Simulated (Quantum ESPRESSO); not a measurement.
## Angle-resolved view of monolayer Bi2Se3, strain -1 %

How far below the vacuum do the levels of monolayer Bi2Se3, strain -1 % lie, and where along the normal do they sit? Spin–orbit coupling is left out of the bands unless a step names it.

Program: Quantum ESPRESSO 7.5. Level of theory: DFT, PBEsol, plane waves, norm-conserving PseudoDojo pseudopotentials, scalar-relativistic. Results are calculated unless marked as measured.

**1. The starting structure**

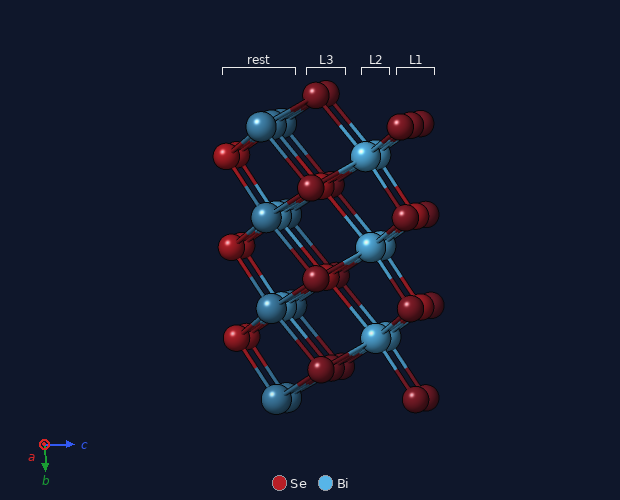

Start, viewed from the side, with the c axis across the page; selenium red, bismuth blue. 1×2×1 cells are drawn. Some periodic images of atoms are drawn too.

The cell holds 5 atoms: 3 Se and 2 Bi. Its edges and angles: a = 4.102 Å, b = 4.102 Å, c = 21.966 Å, α = 90.0°, β = 90.0°, γ = 120.0°. It derives from Bi2Se3. How the cell was made: sheets cut from a layered crystal; 1 sheet; biaxial strain (%): -1. Regions: L1, 1 atom (1 Se); L2, 1 atom (1 Bi); L3, 1 atom (1 Se); rest, 2 atoms (1 Bi and 1 Se). Vacuum lies along c.

**2. Relaxing the atoms**

The cut or typed positions aren't at rest, and spectra shift with geometry, so the relaxation comes first. A dispersion term is on.

The input, relax.in:

```
&control
  calculation = 'relax'
  prefix = 'pes'
  outdir = './tmp'
  pseudo_dir = './pp'
  tprnfor = .true.
  nstep = 45
  forc_conv_thr = 0.00117
/
&system
  ibrav = 0
  nat = 5
  ntyp = 2
  ecutwfc = 86.0
  ecutrho = 344.0
  occupations = 'smearing'
  nbnd = 47
  smearing = 'fd'
  degauss = 0.00147
  vdw_corr = 'dft-d3'
  dftd3_version = 4
/
&electrons
  conv_thr = 3e-08
  mixing_beta = 0.3
  electron_maxstep = 120
  mixing_mode = 'local-TF'
/
&ions
/
ATOMIC_SPECIES
Se 78.9710 Se.upf
Bi 208.9804 Bi.upf
CELL_PARAMETERS angstrom
 4.101570000 0.000000000 0.000000000
 -2.050785000 3.552063815 0.000000000
 0.000000000 0.000000000 21.966184267
ATOMIC_POSITIONS crystal
Se 0.333333333 0.666666667 0.658566098
Bi 0.000000000 0.000000000 0.587952256
Se 0.666666667 0.333333333 0.500000000
Bi 0.333333333 0.666666667 0.412047744
Se 0.000000000 0.000000000 0.341433902
K_POINTS automatic
6 6 1 0 0 0
```

On the command line:

```bash
> OMP_NUM_THREADS=1 mpirun -n 4 pw.x -nk 4 -in relax.in > relax.out
```

The log of the run:

```text
Program PWSCF v.7.5 starts

     This program is part of the open-source Quantum ESPRESSO suite
     for quantum simulation of materials; please cite
         "P. Giannozzi et al., J. Phys.:Condens. Matter 21 395502 (2009);
         "P. Giannozzi et al., J. Phys.:Condens. Matter 29 465901 (2017);
         "P. Giannozzi et al., J. Chem. Phys. 152 154105 (2020);
          URL
     in publications or presentations arising from this work. More details at

     Parallel version (MPI & OpenMP), running on       4 processor cores
     Number of MPI processes:                 4
     Threads/MPI process:                     1

     MPI processes distributed on     1 nodes
     105570 MiB available memory on the printing compute node when the environment starts

     Current dimensions of program PWSCF are:
     Max number of different atomic species (ntypx) = 10
     Max number of k-points (npk) =  40000
     Max angular momentum in pseudopotentials (lmaxx) =  4
     Message from routine setup:
     using ibrav=0 with symmetry is DISCOURAGED, use correct ibrav instead

     K-points division:     npool     =       4
     Subspace diagonalization in iterative solution of the eigenvalue problem:
     a serial algorithm will be used

     G-vector sticks info
     --------------------
     sticks:   dense  smooth     PW     G-vecs:    dense   smooth      PW
     Sum        1417    1417    397               232817   232817   34317

     Using Slab Decomposition

     bravais-lattice index     =            0
     lattice parameter (alat)  =       7.7508  a.u.
     unit-cell volume          =    2159.6437 (a.u.)^3
     number of atoms/cell      =            5
     number of atomic types    =            2
     number of electrons       =        78.00
     number of Kohn-Sham states=           47
     kinetic-energy cutoff     =      86.0000  Ry
     charge density cutoff     =     344.0000  Ry
     scf convergence threshold =      3.0E-08
     mixing beta               =       0.3000
     number of iterations used =            8  local-TF  mixing
     energy convergence thresh.=      1.0E-04
     force convergence thresh. =      1.2E-03
     Exchange-correlation= PBESOL
                           (   1   4  10   8   0   0   0)
     nstep                     =           45

     celldm(1)=   7.750844  celldm(2)=   0.000000  celldm(3)=   0.000000
     celldm(4)=   0.000000  celldm(5)=   0.000000  celldm(6)=   0.000000

     crystal axes: (cart. coord. in units of alat)
               a(1) = (   1.000000   0.000000   0.000000 )
               a(2) = (  -0.500000   0.866025   0.000000 )
               a(3) = (   0.000000   0.000000   5.355555 )

     reciprocal axes: (cart. coord. in units 2 pi/alat)
               b(1) = (  1.000000  0.577350 -0.000000 )
               b(2) = (  0.000000  1.154701  0.000000 )
               b(3) = (  0.000000 -0.000000  0.186722 )

     PseudoPot. # 1 for Se read from file:
     ./pp/Se.upf
     Pseudo is Norm-conserving + core correction, Zval = 16.0
     Generated using ONCVPSP code by D. R. Hamann
     Using radial grid of 1198 points,  6 beta functions with:
                l(1) =   0
                l(2) =   0
                l(3) =   1
                l(4) =   1
                l(5) =   2
                l(6) =   2

     PseudoPot. # 2 for Bi read from file:
     ./pp/Bi.upf
     Pseudo is Norm-conserving + core correction, Zval = 15.0
     Generated using ONCVPSP code by D. R. Hamann
     Using radial grid of 1472 points,  6 beta functions with:
                l(1) =   0
                l(2) =   0
                l(3) =   1
                l(4) =   1
                l(5) =   2
                l(6) =   2

     atomic species   valence    mass     pseudopotential
     Se               16.00    78.97100     Se( 1.00)
     Bi               15.00   208.98040     Bi( 1.00)

     12 Sym. Ops., with inversion, found ( 6 have fractional translation)

   Cartesian axes

     site n.     atom                  positions (alat units)
         1        Se     tau(   1) = (  -0.0000000   0.5773503   3.5269870  )
         2        Bi     tau(   2) = (   0.0000000   0.0000000   3.1488107  )
         3        Se     tau(   3) = (   0.5000000   0.2886751   2.6777776  )
         4        Bi     tau(   4) = (  -0.0000000   0.5773503   2.2067444  )
         5        Se     tau(   5) = (   0.0000000   0.0000000   1.8285681  )

     --------------------------------------------
     DFT-D3 Dispersion Correction (3-body terms):
     --------------------------------------------
       Reference C6 values for interpolation:

         atom   Coordination number   C6
         Se         0.000           427.35
         Se         0.990           427.57
         Se         1.981           421.05
         Bi         0.000          1235.06
         Bi         0.982          1188.09
         Bi         1.966          1132.10
         Bi         2.950          1067.76

       Values used:

         atom   Coordination number  R0_AB[au]  C6      C8
         Se         2.889            3.332    421.05  29958.37
         Bi         6.045            3.890   1067.76 147315.96
         Se         4.719            3.332    421.05  29958.36
         Bi         6.045            3.890   1067.76 147315.96
         Se         2.889            3.332    421.05  29958.37

         Molecular C6 ( Ry / a.u.^6 ) =     16090.76

     number of k points=     7  Fermi-Dirac smearing, width (Ry)=  0.0015
                       cart. coord. in units 2pi/alat
        k(    1) = (   0.0000000   0.0000000   0.0000000), wk =   0.0555556
        k(    2) = (   0.0000000   0.1924501   0.0000000), wk =   0.3333333
        k(    3) = (   0.0000000   0.3849002   0.0000000), wk =   0.3333333
        k(    4) = (   0.0000000  -0.5773503   0.0000000), wk =   0.1666667
        k(    5) = (   0.1666667   0.2886751   0.0000000), wk =   0.3333333
        k(    6) = (   0.1666667   0.4811252   0.0000000), wk =   0.6666667
        k(    7) = (   0.3333333   0.5773503   0.0000000), wk =   0.1111111

     Dense  grid:   232817 G-vectors     FFT dimensions: (  45,  45, 250)

     Estimated max dynamical RAM per process >     343.95 MB

     Estimated total dynamical RAM >       1.18 GB

     Initial potential from superposition of free atoms

     starting charge      77.9983, renormalised to      78.0000

     negative rho (up, down):  1.951E-05 0.000E+00
     Starting wfcs are   45 randomized atomic wfcs +    2 random wfcs

     total cpu time spent up to now is        3.8 secs

     per-process dynamical memory:   202.7 Mb

[...]
atom    3 type  1   force =     0.00000000    0.00000000    0.00000000
     atom    4 type  2   force =     0.00000000    0.00000000   -0.00082125
     atom    5 type  1   force =     0.00000000   -0.00000000    0.00192397

     Total force =     0.002958     Total SCF correction =     0.000111
     Energy error            =      4.0E-05 Ry
     Gradient error          =      1.9E-03 Ry/Bohr

     number of scf cycles    =   8
     number of bfgs steps    =   7

     energy             old  =   -1054.6020361698 Ry
     energy             new  =   -1054.6020759079 Ry

     CASE: energy            _new < energy            _old

     new trust radius        =       0.0168110940 bohr
     new conv_thr            =       0.0000000003 Ry

ATOMIC_POSITIONS (crystal)
[...]
Se               0.6666666670        0.3333333330        0.5000000000
Bi               0.3333333330        0.6666666670        0.4136769469
Se              -0.0000000000       -0.0000000000        0.3423541626

     XML data file
     NEW-OLD atomic charge density approx. for the potential

     negative rho (up, down):  2.278E-06 0.000E+00

[...]
per-process dynamical memory:   226.2 Mb

     Self-consistent Calculation

     iteration #  1     ecut=    86.00 Ry     beta= 0.30
[...]
Threshold (ethr) on eigenvalues was too large:
     Diagonalizing with lowered threshold

     Davidson diagonalization with overlap
     ethr =  8.98E-09,  avg # of iterations =  3.9

     negative rho (up, down):  1.508E-06 0.000E+00

     total cpu time spent up to now is      818.6 secs

     total energy              =   -1054.60210816 Ry
     estimated scf accuracy    <       0.00000683 Ry

     iteration #  2     ecut=    86.00 Ry     beta= 0.30
     Davidson diagonalization with overlap
     ethr =  8.75E-09,  avg # of iterations =  1.0

     negative rho (up, down):  5.674E-07 0.000E+00

     total cpu time spent up to now is      831.8 secs

     total energy              =   -1054.60210676 Ry
     estimated scf accuracy    <       0.00000429 Ry

     iteration #  3     ecut=    86.00 Ry     beta= 0.30
     Davidson diagonalization with overlap
     ethr =  5.49E-09,  avg # of iterations =  2.0

     total cpu time spent up to now is      845.4 secs

     total energy              =   -1054.60210728 Ry
     estimated scf accuracy    <       0.00000019 Ry

     iteration #  4     ecut=    86.00 Ry     beta= 0.30
     Davidson diagonalization with overlap
     ethr =  2.43E-10,  avg # of iterations =  2.3

     total cpu time spent up to now is      857.5 secs

     total energy              =   -1054.60210730 Ry
     estimated scf accuracy    <       0.00000004 Ry

     iteration #  5     ecut=    86.00 Ry     beta= 0.30
     Davidson diagonalization with overlap
     ethr =  5.03E-11,  avg # of iterations =  2.1

     total cpu time spent up to now is      871.2 secs

     total energy              =   -1054.60210730 Ry
     estimated scf accuracy    <          5.6E-09 Ry

     iteration #  6     ecut=    86.00 Ry     beta= 0.30
     Davidson diagonalization with overlap
     ethr =  7.24E-12,  avg # of iterations =  2.1

     total cpu time spent up to now is      884.2 secs

     total energy              =   -1054.60210729 Ry
     estimated scf accuracy    <          1.5E-09 Ry

     iteration #  7     ecut=    86.00 Ry     beta= 0.30
     Davidson diagonalization with overlap
     ethr =  1.97E-12,  avg # of iterations =  2.0

     negative rho (up, down):  1.014E-08 0.000E+00

     total cpu time spent up to now is      898.9 secs

     total energy              =   -1054.60210729 Ry
     estimated scf accuracy    <          6.5E-10 Ry

     iteration #  8     ecut=    86.00 Ry     beta= 0.30
     Davidson diagonalization with overlap
     ethr =  8.32E-13,  avg # of iterations =  2.1

     total cpu time spent up to now is      909.4 secs

     End of self-consistent calculation

          k = 0.0000 0.0000 0.0000 ( 29247 PWs)   bands (ev):

[...]
2.6740   2.6740   3.2171   3.7628   3.7628   6.0706   6.2049

          k = 0.0000 0.1925 0.0000 ( 29132 PWs)   bands (ev):

[...]
3.0130   3.0569   3.4070   4.1479   4.4627   6.2149   6.4248

          k = 0.0000 0.3849 0.0000 ( 29108 PWs)   bands (ev):

[...]
3.3645   3.5603   4.0923   4.8205   5.2198   5.4666   7.1529

          k = 0.0000-0.5774 0.0000 ( 29052 PWs)   bands (ev):

[...]
3.3829   3.4391   4.1866   4.9065   5.0767   5.8119   7.3546

          k = 0.1667 0.2887 0.0000 ( 29097 PWs)   bands (ev):

[...]
2.9970   3.5353   3.8791   4.9061   5.0198   6.3578   6.4752

          k = 0.1667 0.4811 0.0000 ( 29061 PWs)   bands (ev):

[...]
-21.9223 -21.9023 -21.8981 -21.8962 -21.8937 -21.8832 -21.8808 -21.8757
   -21.8727 -11.8514 -11.4842 -11.2468  -9.5959  -9.3101  -4.0333  -3.2162
    -2.7290  -2.5248  -1.9073  -1.4276  -0.5477  -0.1621   0.3176   2.8986
     3.0801   3.6823   4.5584   5.0411   5.6537   5.8268   7.5684

          k = 0.3333 0.5774 0.0000 ( 29052 PWs)   bands (ev):

   -46.3205 -46.3089 -46.3089 -46.2671 -46.2671 -46.2619 -46.2619 -46.2619
   -46.2619 -46.2452 -46.2452 -46.2452 -46.2452 -46.2381 -46.2381 -21.9170
   -21.9170 -21.9131 -21.9008 -21.8883 -21.8880 -21.8880 -21.8861 -21.8757
   -21.8757 -11.3928 -11.1804 -11.1804  -9.8353  -9.8353  -3.9375  -3.4062
    -3.4062  -2.7920  -1.8058  -1.8058  -0.8306   0.1502   0.1502   2.8802
     3.6926   3.6926   5.0294   5.4601   5.4601   7.8285   7.8285

     the Fermi energy is     0.9435 ev

!    total energy              =   -1054.60210728 Ry
     estimated scf accuracy    <          1.1E-10 Ry
     smearing contrib. (-TS)   =      -0.00000000 Ry
     internal energy E=F+TS    =   -1054.60210728 Ry

     The total energy is F=E-TS. E is the sum of the following terms:
     one-electron contribution =   -4144.25923313 Ry
     hartree contribution      =    2075.85552705 Ry
     xc contribution           =    -229.69126445 Ry
     ewald contribution        =    1243.59610450 Ry
     DFT-D3 Dispersion         =      -0.10324125 Ry

     convergence has been achieved in   8 iterations

     Forces acting on atoms (cartesian axes, Ry/au):

     atom    1 type  1   force =    -0.00000000   -0.00000000   -0.00067993
     atom    2 type  2   force =     0.00000000    0.00000000    0.00057976
     atom    3 type  1   force =     0.00000000    0.00000000    0.00000000
     atom    4 type  2   force =     0.00000000    0.00000000   -0.00057976
     atom    5 type  1   force =     0.00000000    0.00000000    0.00067993

     Total force =     0.001264     Total SCF correction =     0.000074
     Energy error            =      3.1E-05 Ry
     Gradient error          =      6.8E-04 Ry/Bohr

     bfgs converged in   9 scf cycles and   8 bfgs steps
     (criteria: energy <  1.0E-04 Ry, force <  1.2E-03 Ry/Bohr)

     End of BFGS Geometry Optimization

     Final energy             =   -1054.6021072835 Ry

     File ./tmp/pes.bfgs deleted, as requested
Begin final coordinates

ATOMIC_POSITIONS (crystal)
Se               0.3333333330        0.6666666670        0.6576458374
Bi               0.0000000000        0.0000000000        0.5863230531
Se               0.6666666670        0.3333333330        0.5000000000
Bi               0.3333333330        0.6666666670        0.4136769469
Se              -0.0000000000       -0.0000000000        0.3423541626
End final coordinates

     XML data file, charge density, pseudopotentials, collected wavefunctions

     Called by init_run:

     Called by electrons:

     Called by c_bands:

     Called by *egterg:

     Called by h_psi:
                                        0.00s GPU  (     651 calls)

     General routines

     Parallel routines

=------------------------------------------------------------------------------=
   JOB DONE.
=------------------------------------------------------------------------------=
```

Run time: 15 min. Hardware: 4 MPI ranks of Intel Xeon at 2.70GHz, shared host.

Step by step:

| step | energy less that of the first step (eV) | largest force (eV/Å) |
| --- | --- | --- |
| 1 | 0.0000 | 0.2504 |
| 2 | -0.0024 | 0.1833 |
| 3 | -0.0041 | 0.1119 |
| 4 | -0.0052 | 0.0702 |
| 5 | -0.0055 | 0.0759 |
| 6 | -0.0058 | 0.0746 |
| 7 | -0.0063 | 0.0666 |
| 8 | -0.0068 | 0.0495 |
| 9 | -0.0073 | 0.0175 |

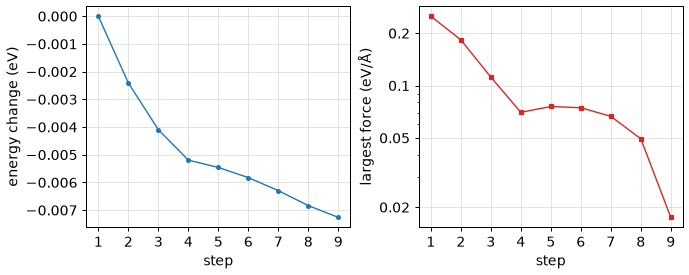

Energy and largest force along the relaxation.

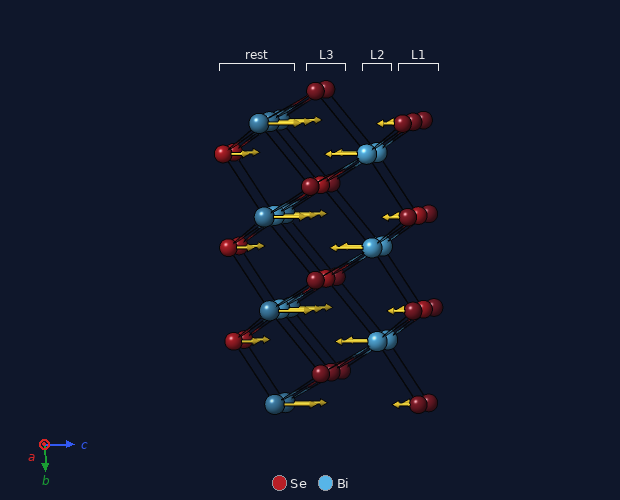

Displacements in the relaxation, exaggerated; the longest in the cell stands for 0.04 Å. 1×2×1 cells are drawn. Some periodic images of atoms are drawn too.

The atoms that moved most (Å):

| atom | dx | dy | dz | length |
| --- | --- | --- | --- | --- |
| Bi4 | 0.000 | 0.000 | 0.036 | 0.036 |
| Bi2 | 0.000 | 0.000 | -0.036 | 0.036 |
| Se1 | 0.000 | 0.000 | -0.020 | 0.020 |
| Se5 | 0.000 | 0.000 | 0.020 | 0.020 |

Final coordinates:

```xyz
5
Lattice="4.1016 0.0000 0.0000 -2.0508 3.5521 0.0000 0.0000 0.0000 21.9662" Properties=species:S:1:pos:R:3
Se    0.0000    2.3680   14.4460
Bi    0.0000    0.0000   12.8793
Se    2.0508    1.1840   10.9831
Bi    0.0000    2.3680    9.0869
Se    0.0000    0.0000    7.5202
```

This step gave:

```
free energy       : -14348.5926 eV
Fermi energy      : 0.9435 eV
gap on the k-mesh : 0.8885 eV
```

The relaxation ends 1.5 meV an atom lower, with a largest force of 0.017 eV/Å.

[end of part 1 of 3]

[Logs are printed without paths, hosts, clocks, repeated set-up lines and the standing remarks that a program may print on its own settings, such as how far it seeks lower states.]

[Hosts, paths, dates, database ids (printed as entryN), source tags and the programs' standing remarks are cut or masked in the printed files.]

[Maps of the electrostatic potential energy from the unnamed code leave out the sawtooth potential of an applied field or a dipole correction, so their vacuum need not be flat; work functions include it.]
